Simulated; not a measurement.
Geometry relaxation, with input and output: P (part 1 of 2)

- system: P (2 atoms in the cell)
- method: DFT r2SCAN+D3(BJ), scalar-relativistic, plane waves, PAW, no spin polarisation

The structure derives from a Materials Project entry. Figures and captions count atoms from 1; the log counts them from 0 in places.

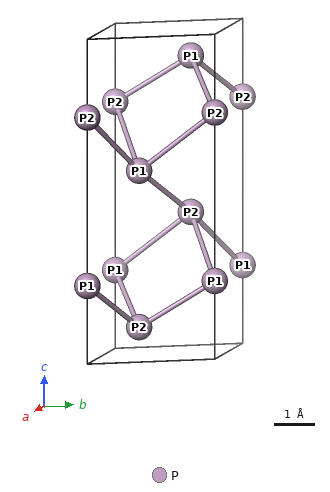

Fig. 1: The structure as given in the input (ball-and-stick view of the cell 3 times as large as that of the calculation, set on its symmetry axes, seen at an oblique angle; atoms are numbered from 1 in the order of the input). Near neighbours in the crystal (not all of them lie inside the picture): P has 6 P at 2.28 to 2.46 Å.

## The input
```yaml
crystal:
  lattice:
    - [1.6768557794, 0.9681331357, 2.7304702391]
    - [-1.6768557794, 0.9681331357, 2.7304702391]
    - [0.0, -1.9362662712, 2.7304702392]
  atoms:
    - { symbol: P, position: [0.2407186887, 0.2407186887, 0.2407186887] }
    - { symbol: P, position: [0.7592813113, 0.7592813113, 0.7592813113] }
basis:
  ecutwfc: 500
kpoints:
  mp_grid: { grid: [15, 15, 15] }
hamiltonian:
  xc: r2scan
  dispersion: d3bj
scf:
  occupations: { method: fermi_dirac, width: 0.1 }
output:
  forces: true
  stress: true
  eigenvalues: true
  write_density: true
  write_potential: true
  elf: true
  volumetric_format: npy
relax:
  adjacent_minimum: "off"
  f_tol: 0.002
  max_steps: 60
  cell: { stress_tol: 0.02, p_target: 11.2 }
```

Run on 1 thread of Intel Xeon @ 2.90GHz (Ice Lake), 32 GiB of memory available, shared host.

Run as:
```bash
dft run input.yaml --threads 1 --pin off --max-ram 2560MiB --backend cpu --events-out ev --progress --plain --runs-dir out
```

## Log
```
Warning: the engine holds no damping parameters fitted to this dispersion correction and functional, so the run takes those fitted to r2scan beside the three-body term, which d3bj leaves out (hamiltonian.dispersion, under Limitations)
Engine: dft, x86_64-unknown-linux-gnu
Pseudopotentials: kind: paw
Pseudopotential: P, paw, valence charge 5, recommended cutoff 500 eV (meta_gga), P.paw
Functional definition: r2SCAN
  parameter k0 = 0.174
  parameter k1 = 0.065
  parameter a1 = 4.9479
  exchange = r2scan_x(k0 = k0, k1 = k1, a1 = a1)
  correlation = r2scan_c
Crystal: 2 atoms, lattice volume = 26.596 Å³
Basis set: ecut = 500 eV, 645 PW (Γ), exchange–correlation on 100×100×100 points (64 copies of the dense FFT grid, shifted against one another)
Bands: 9, of which v1, the nominal top of the filled ones, is band 5 counted from 1 (4 counted from 0)
Symmetry: 12 space group operations
Space group: R-3m (ITA 166), of the structure as read, at distance tolerance 3.0e-5 Å
k-points: 344 of 3375
Non-local potential: P, projectors of the file, l = 0: 2, l = 1: 2, l = 2: 2
PAW form: soft (Blöchl's): semilocal exchange-correlation on the pseudo side does not see the compensation charge
PAW frozen core: P, regenerated for the run's functional (the file was generated under x = pbe(κ = 0.804, μ = 0.2195149727645171), c = pbe(β = 0.06672455060314922))
PAW one-centre angular grid: P, 302 points (default); XC on 160 Gauss nodes
Initial density: superposition of atomic densities (neutral atoms: chi_scale 0, normalization atom), corrected by the library's trained network
Initial wavefunctions: pseudopotential atomic-orbital guess
Functional: x = r2scan, c = r2scan; τ floored in thin density (d = 2e-4 eV/Å³)
SCF iter   1: F=—  HF=-1518.400140 eV  |F-HF|=—  |Δ(HF+E_count)|=         —  Δρ=7.00e-3  dr2=6.41e-3  dr2_τ=2.06e-2  ethr=1.77e-3  ⟨swp⟩=6.1  Hψ=25929  notcnv=0
preconditioner: auto → none  [metal: Δε(μ)=0.009 eV  Ē_g=12.789 eV  σ=0.100 eV  W_gap=0.02  n_scr=8 (ndim 8)  ℏωp=22.8 eV  f_vac=0.000  D(μ)=0.38/eV (n_scr^D=0)  sad-step TF]
SCF iter   2: F=—  HF=-1518.465089 eV  |F-HF|=—  |Δ(HF+E_count)|=   6.49e-2  Δρ=5.16e-3  dr2=3.80e-3  dr2_τ=7.72e-5  ethr=6.41e-5  ⟨swp⟩=2.0  Hψ=8944  notcnv=0
SCF iter   3: F=—  HF=-1518.466607 eV  |F-HF|=—  |Δ(HF+E_count)|=   1.52e-3  Δρ=6.66e-4  dr2=1.07e-4  dr2_τ=1.40e-5  ethr=3.80e-5  ⟨swp⟩=2.0  Hψ=4820  notcnv=0
SCF iter   4: F=—  HF=-1518.466620 eV  |F-HF|=—  |Δ(HF+E_count)|=   1.31e-5  Δρ=4.69e-4  dr2=4.16e-5  dr2_τ=3.60e-6  ethr=1.07e-6  ⟨swp⟩=2.0  Hψ=4786  notcnv=0
SCF iter   5: F=—  HF=-1518.466656 eV  |F-HF|=—  |Δ(HF+E_count)|=   3.54e-5  Δρ=3.75e-5  dr2=2.14e-7  dr2_τ=1.08e-7  ethr=4.16e-7  ⟨swp⟩=2.9  Hψ=4853  notcnv=0
SCF iter   6: F=-1518.466656 eV  HF=-1518.466656 eV  |F-HF|=3.66e-8  |Δ(HF+E_count)|=   2.77e-7  Δρ=1.84e-5  dr2=7.33e-8  dr2_τ=1.73e-9  ethr=1.00e-9  ⟨swp⟩=10.7  Hψ=24303  notcnv=0
SCF 1 converged in 6 iterations: F = -1518.466656 eV  dr2 = 7.33e-8
  greatest PAW one-centre occupation: 0.794 electrons in one spin orbital (limit 2), on the P atom at site 1 (counted from 0), in its partial waves of l = 0
relax step   1: F+E_penalty+E_count = -1518.46665602 eV  Δ(F+E_penalty+E_count) = +0.000e0 eV  max|allowed force component| = 9.152e-2 eV/Å  Δτ_max = 0.0000 Å  P = +11.122 GPa  Ω = 26.596 Å³  (6 SCF iters, dr2 threshold 1.00e-7 eV, accepted)
Crystal: 2 atoms, lattice volume = 26.576 Å³
Initial density: handed on by an earlier stage of this run
Initial wavefunctions: those handed on with the density
iter 1 solved again at ethr=1.87e-7 eV; its pass at ethr=3.10e-3 eV (dr2=1.87e-5 eV) is discarded
SCF iter   1: F=—  HF=-1518.465634 eV  |F-HF|=—  |Δ(HF+E_count)|=         —  Δρ=3.98e-4  dr2=1.82e-5  dr2_τ=1.34e-5  ethr=1.87e-7  ⟨swp⟩=3.0  Hψ=27950  notcnv=0
preconditioner: auto → none  [metal: Δε(μ)=0.006 eV  Ē_g=12.762 eV  σ=0.100 eV  W_gap=0.02  n_scr=8 (ndim 8)  ℏωp=22.8 eV  f_vac=0.000  D(μ)=0.38/eV (n_scr^D=0)]
SCF iter   2: F=—  HF=-1518.465662 eV  |F-HF|=—  |Δ(HF+E_count)|=   2.81e-5  Δρ=2.19e-4  dr2=5.35e-6  dr2_τ=7.73e-8  ethr=1.82e-7  ⟨swp⟩=2.4  Hψ=4903  notcnv=0
SCF iter   3: F=-1518.465666 eV  HF=-1518.465666 eV  |F-HF|=2.47e-8  |Δ(HF+E_count)|=   4.90e-6  Δρ=1.04e-5  dr2=2.26e-8  dr2_τ=1.80e-9  ethr=2.00e-9  ⟨swp⟩=8.0  Hψ=24572  notcnv=0
SCF 2 converged in 3 iterations: F = -1518.465666 eV  dr2 = 2.26e-8
relax step   2: F+E_penalty+E_count = -1518.46566650 eV  Δ(F+E_penalty+E_count) = +9.895e-4 eV  max|allowed force component| = 7.155e-2 eV/Å  Δτ_max = 0.0024 Å  P = +11.189 GPa  Ω = 26.576 Å³  energy of the carried Pulay correction = +3.340e-6 eV  (3 SCF iters, dr2 threshold 2.00e-7 eV, accepted)
Crystal: 2 atoms, lattice volume = 26.541 Å³
iter 1 solved again at ethr=6.30e-7 eV; its pass at ethr=3.10e-3 eV (dr2=6.30e-5 eV) is discarded
SCF iter   1: F=—  HF=-1518.463760 eV  |F-HF|=—  |Δ(HF+E_count)|=         —  Δρ=7.14e-4  dr2=6.47e-5  dr2_τ=6.67e-5  ethr=6.30e-7  ⟨swp⟩=3.0  Hψ=27938  notcnv=0
preconditioner: auto → none  [metal: Δε(μ)=0.014 eV  Ē_g=12.771 eV  σ=0.100 eV  W_gap=0.04  n_scr=8 (ndim 8)  ℏωp=22.8 eV  f_vac=0.000  D(μ)=0.38/eV (n_scr^D=0)]
SCF iter   2: F=—  HF=-1518.463833 eV  |F-HF|=—  |Δ(HF+E_count)|=   7.31e-5  Δρ=3.98e-4  dr2=1.91e-5  dr2_τ=2.20e-7  ethr=6.30e-7  ⟨swp⟩=2.2  Hψ=4827  notcnv=0
SCF iter   3: F=-1518.463838 eV  HF=-1518.463838 eV  |F-HF|=3.14e-8  |Δ(HF+E_count)|=   5.53e-6  Δρ=2.37e-5  dr2=1.61e-7  dr2_τ=1.46e-8  ethr=2.00e-9  ⟨swp⟩=9.5  Hψ=25279  notcnv=0
SCF 3 converged in 3 iterations: F = -1518.463838 eV  dr2 = 1.61e-7
relax step   3: F+E_penalty+E_count = -1518.46383828 eV  Δ(F+E_penalty+E_count) = +1.828e-3 eV  max|allowed force component| = 3.355e-2 eV/Å  Δτ_max = 0.0047 Å  P = +11.164 GPa  Ω = 26.541 Å³  energy of the carried Pulay correction = +8.997e-6 eV  (3 SCF iters, dr2 threshold 2.00e-7 eV, accepted)
Crystal: 2 atoms, lattice volume = 26.472 Å³
iter 1 solved again at ethr=5.29e-7 eV; its pass at ethr=3.10e-3 eV (dr2=5.29e-5 eV) is discarded
SCF iter   1: F=—  HF=-1518.459053 eV  |F-HF|=—  |Δ(HF+E_count)|=         —  Δρ=6.56e-4  dr2=5.40e-5  dr2_τ=6.23e-5  ethr=5.29e-7  ⟨swp⟩=2.9  Hψ=27821  notcnv=0
preconditioner: auto → none  [metal: Δε(μ)=0.010 eV  Ē_g=12.789 eV  σ=0.100 eV  W_gap=0.03  n_scr=8 (ndim 8)  ℏωp=22.8 eV  f_vac=0.000  D(μ)=0.38/eV (n_scr^D=0)]
SCF iter   2: F=—  HF=-1518.459142 eV  |F-HF|=—  |Δ(HF+E_count)|=   8.98e-5  Δρ=3.69e-4  dr2=1.65e-5  dr2_τ=2.29e-7  ethr=5.29e-7  ⟨swp⟩=2.8  Hψ=4908  notcnv=0
SCF iter   3: F=—  HF=-1518.459148 eV  |F-HF|=—  |Δ(HF+E_count)|=   5.19e-6  Δρ=2.82e-5  dr2=2.30e-7  dr2_τ=1.58e-8  ethr=1.65e-7  ⟨swp⟩=1.4  Hψ=3484  notcnv=0
SCF iter   4: F=-1518.459148 eV  HF=-1518.459148 eV  |F-HF|=1.13e-8  |Δ(HF+E_count)|=   1.85e-8  Δρ=8.62e-6  dr2=1.28e-8  dr2_τ=6.62e-10  ethr=8.30e-10  ⟨swp⟩=9.8  Hψ=23535  notcnv=0
SCF 4 converged in 4 iterations: F = -1518.459148 eV  dr2 = 1.28e-8
relax step   4: F+E_penalty+E_count = -1518.45914761 eV  Δ(F+E_penalty+E_count) = +4.691e-3 eV  max|allowed force component| = 7.790e-3 eV/Å  Δτ_max = 0.0043 Å  P = +11.414 GPa  Ω = 26.472 Å³  energy of the carried Pulay correction = +2.043e-5 eV  (4 SCF iters, dr2 threshold 8.30e-8 eV, accepted)
Crystal: 2 atoms, lattice volume = 26.503 Å³
iter 1 solved again at ethr=3.16e-8 eV; its pass at ethr=3.10e-3 eV (dr2=3.16e-6 eV) is discarded
SCF iter   1: F=—  HF=-1518.461354 eV  |F-HF|=—  |Δ(HF+E_count)|=         —  Δρ=1.37e-4  dr2=3.33e-6  dr2_τ=3.61e-6  ethr=3.16e-8  ⟨swp⟩=2.3  Hψ=27152  notcnv=0
preconditioner: auto → none  [metal: Δε(μ)=0.017 eV  Ē_g=12.779 eV  σ=0.100 eV  W_gap=0.04  n_scr=8 (ndim 8)  ℏωp=22.8 eV  f_vac=0.000  D(μ)=0.39/eV (n_scr^D=0)]
SCF iter   2: F=—  HF=-1518.461364 eV  |F-HF|=—  |Δ(HF+E_count)|=   9.69e-6  Δρ=7.91e-5  dr2=1.02e-6  dr2_τ=1.72e-8  ethr=3.16e-8  ⟨swp⟩=2.0  Hψ=4808  notcnv=0
SCF iter   3: F=-1518.461364 eV  HF=-1518.461364 eV  |F-HF|=7.02e-9  |Δ(HF+E_count)|=   1.54e-7  Δρ=9.67e-6  dr2=2.79e-8  dr2_τ=1.29e-9  ethr=1.26e-9  ⟨swp⟩=6.9  Hψ=21320  notcnv=0
SCF 5 converged in 3 iterations: F = -1518.461364 eV  dr2 = 2.79e-8
relax step   5: F+E_penalty+E_count = -1518.46136407 eV  Δ(F+E_penalty+E_count) = -2.216e-3 eV  max|allowed force component| = 1.741e-3 eV/Å  Δτ_max = 0.0007 Å  P = +11.177 GPa  Ω = 26.503 Å³  energy of the carried Pulay correction = +1.524e-5 eV  (3 SCF iters, dr2 threshold 1.26e-7 eV, accepted)
Crystal: 2 atoms, lattice volume = 26.501 Å³
iter 1 solved again at ethr=2.04e-9 eV; its pass at ethr=3.10e-3 eV (dr2=2.04e-7 eV) is discarded
SCF iter   1: F=—  HF=-1518.461207 eV  |F-HF|=—  |Δ(HF+E_count)|=         —  Δρ=3.71e-5  dr2=2.08e-7  dr2_τ=1.20e-7  ethr=2.04e-9  ⟨swp⟩=2.8  Hψ=27358  notcnv=0
preconditioner: auto → none  [metal: Δε(μ)=0.015 eV  Ē_g=12.780 eV  σ=0.100 eV  W_gap=0.04  n_scr=8 (ndim 8)  ℏωp=22.8 eV  f_vac=0.000  D(μ)=0.39/eV (n_scr^D=0)]
SCF iter   2: F=—  HF=-1518.461208 eV  |F-HF|=—  |Δ(HF+E_count)|=   1.95e-7  Δρ=2.02e-5  dr2=5.79e-8  dr2_τ=6.19e-10  ethr=2.04e-9  ⟨swp⟩=2.0  Hψ=4764  notcnv=0
SCF iter   3: F=-1518.461208 eV  HF=-1518.461208 eV  |F-HF|=7.69e-11  |Δ(HF+E_count)|=   1.01e-8  Δρ=1.04e-6  dr2=2.53e-10  dr2_τ=1.62e-11  ethr=1.50e-11  ⟨swp⟩=5.9  Hψ=17227  notcnv=0
SCF 6 converged in 3 iterations: F = -1518.461208 eV  dr2 = 2.53e-10
relax step   6: F+E_penalty+E_count = -1518.46120754 eV  Δ(F+E_penalty+E_count) = +1.565e-4 eV  max|allowed force component| = 1.508e-4 eV/Å  Δτ_max = 0.0002 Å  P = +11.200 GPa  Ω = 26.501 Å³  energy of the carried Pulay correction = +1.561e-5 eV  (3 SCF iters, dr2 threshold 1.50e-9 eV, accepted)
Initial wavefunctions: pseudopotential atomic-orbital guess (no wavefunctions were taken with the density)
iter 1 solved again at ethr=4.15e-8 eV; its pass at ethr=3.10e-3 eV (dr2=4.15e-6 eV) is discarded
SCF iter   1: F=—  HF=-1518.461192 eV  |F-HF|=—  |Δ(HF+E_count)|=         —  Δρ=3.12e-6  dr2=4.32e-10  dr2_τ=9.79e-10  ethr=4.15e-8  ⟨swp⟩=3.2  Hψ=35304  notcnv=0
eigensolver tolerance schedule: the retry pair's looser diagonalisation over-reported the residual by 9594.89 of it (diagonalisation noise at 0.15 of the residual, at the tolerance the schedule requests for it); recorded, not acted on — ethr = c·dr2/N_el stays at c = 1.0e-1
SCF iter   2: F=—  HF=-1518.461192 eV  |F-HF|=—  |Δ(HF+E_count)|=   3.70e-7  Δρ=1.58e-6  dr2=9.68e-11  dr2_τ=1.25e-10  ethr=4.32e-12  ⟨swp⟩=2.9  Hψ=5794  notcnv=0
SCF iter   3: F=-1518.461192 eV  HF=-1518.461192 eV  |F-HF|=5.23e-12  |Δ(HF+E_count)|=   1.03e-9  Δρ=1.41e-7  dr2=2.05e-12  dr2_τ=1.42e-12  ethr=1.00e-12  ⟨swp⟩=5.4  Hψ=19502  notcnv=0
SCF 7 converged in 3 iterations: F = -1518.461192 eV  dr2 = 2.05e-12
relax step   7: F+E_penalty+E_count = -1518.46119220 eV  Δ(F+E_penalty+E_count) = +1.534e-5 eV  max|allowed force component| = 1.464e-4 eV/Å  Δτ_max = 0.0000 Å  P = +11.200 GPa  Ω = 26.501 Å³  stress off target by 3.32e-4 GPa  SCF on the basis re-selected at this cell (its energy is not comparable with the rows above)  (3 SCF iters)
```

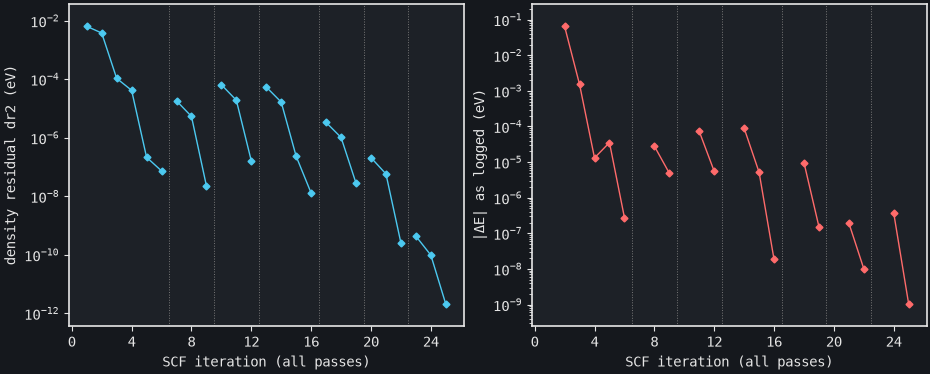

Fig. 2: Convergence of the self-consistent field: density residual dr2 and size of the energy change against the SCF iteration. The dotted lines part the SCF passes of the relaxation: geometry steps, rejected trials and re-solves on a re-selected basis. The 7 passes take 3 to 6 iterations each, 25 in all.
